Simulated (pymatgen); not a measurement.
# Which form of CaPHO₄?

CaPHO₄ is shown here in two structures: triclinic P1 with a = 6.627 Å, b = 6.910 Å, c = 6.998 Å, α = 76.2°, β = 83.7° and γ = 88.3°, and monoclinic P2₁/c with a = 10.160 Å, b = 6.970 Å, c = 11.350 Å and β = 120.2°. Both are simulations from the crystal structure: Cu Kα₁ radiation (1.5406 Å), from 1° to 25°, kinematic theory, B factors of 1.5 to 2.2 Å². Lines under 0.5 % of the strongest are left out.

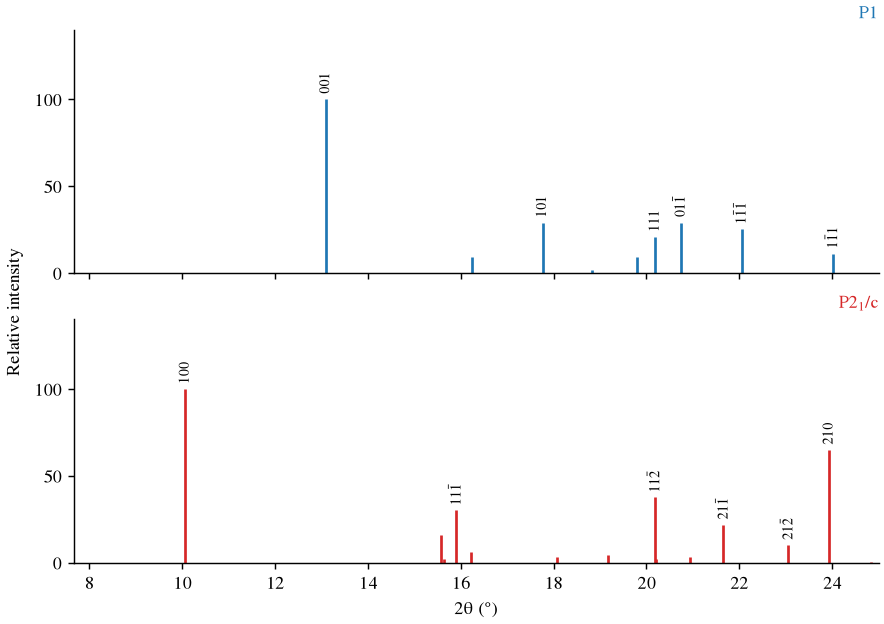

A line at 13.09° (100 %) points to P1: P2₁/c has none within 0.6° of it. A line at 10.07° (100 %) points to P2₁/c: P1 has none within 0.6° of it. The P1 form takes 11.0 Å³ an atom, the P2₁/c form 12.4 Å³. The simulation doesn't tell which of the two is stable.

Measured cost of the runs behind these results (pymatgen, X-ray powder pattern, CaPHO4): 2 runs, 1.5 to 1.6 s each, on 1 thread of Arm Neoverse V1, shared host.
